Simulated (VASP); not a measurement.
# Density of states of ZnS

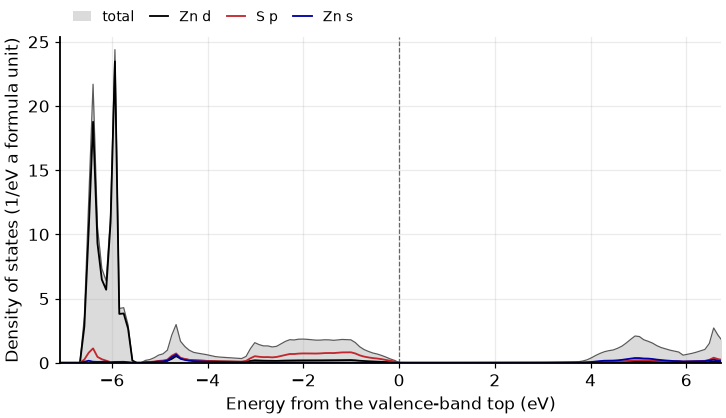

Sphalerite (ZnS), cubic, space group F4̄3m (No. 216), a = 5.381 Å. Computed with r²SCAN in VASP (11 × 11 × 11 k-points). The cell was relaxed with r²SCAN. Zero is the top of the valence band.

On the mesh of the run the filled and the empty states are 2.73 eV apart. The filled states reach without a break from zero down to about −5.3 eV and hold 6 electrons a formula unit; taken together they are mainly S p (about 35 %). The next group, from −6.6 to −5.6 eV, holds 10 electrons: mostly Zn d (about 90 %). r²SCAN puts such filled d levels too high, by one to three eV. The run's other 2 electrons a formula unit lie deeper. Gaps from r²SCAN tend to fall short of measured ones. Just above the gap the states are so sparse that the curve seems empty up to about 3.9 eV. The curves by orbital and the shares of the total count only what lies inside spheres round the atoms; the rest lies between them.

Cost of the run (VASP, SCF and DOS, r2SCAN, ZnS, 2 atoms, k-mesh 11×11×11, cutoff 400 eV): 2.2 min of wall time on 2 MPI ranks of AMD EPYC 7R43 (Zen 3), shared host.
